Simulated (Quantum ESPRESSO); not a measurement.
# Electron bands of HfO₂

HfO₂ in the cubic space group Fm3̄m, a = 5.115 Å. These bands were computed with PBE in Quantum ESPRESSO (a plane-wave cutoff of 980 eV). Dots are the computed points. Zero is the top of the valence band.

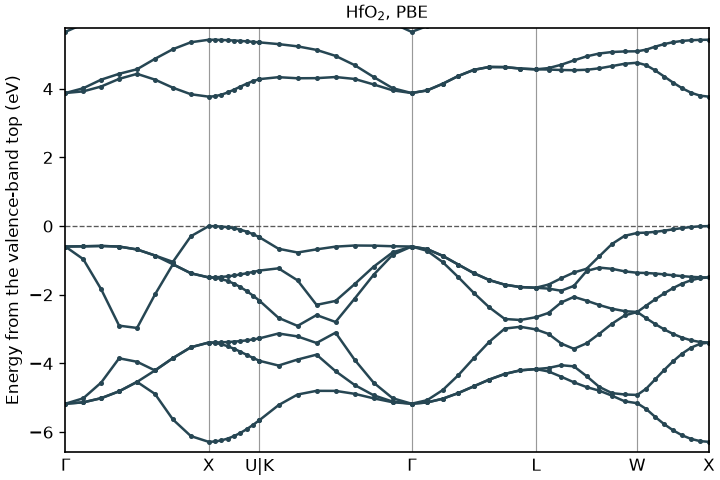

## Read from the plot

1. Where on the path does the valence band peak?
2. Where does the lowest empty state lie?
3. Is the gap on this path direct, and how large is it?

## Answers

1. At X.
2. At X.
3. Direct, 3.77 eV.

PBE as a rule gives too small a gap, so the measured one is probably larger. No spin–orbit coupling is included, which for Hf changes the bands noticeably.

Measured cost of this study's runs, whether or not they are used above (Quantum ESPRESSO's pw.x, PBE, HfO2, 3 atoms, cutoff 72 Ry), all on 4 MPI ranks of Arm Neoverse V1, shared host:

| run | k-mesh | wall time |
| --- | --- | --- |
| SCF | 8×8×8 | 8.1 s |
| bands at fixed density | – | 3.5 s |

Each time is that of one step. Some steps read the files of earlier runs, which need not all be listed here.

[This study's Quantum ESPRESSO runs used version 7.5.]
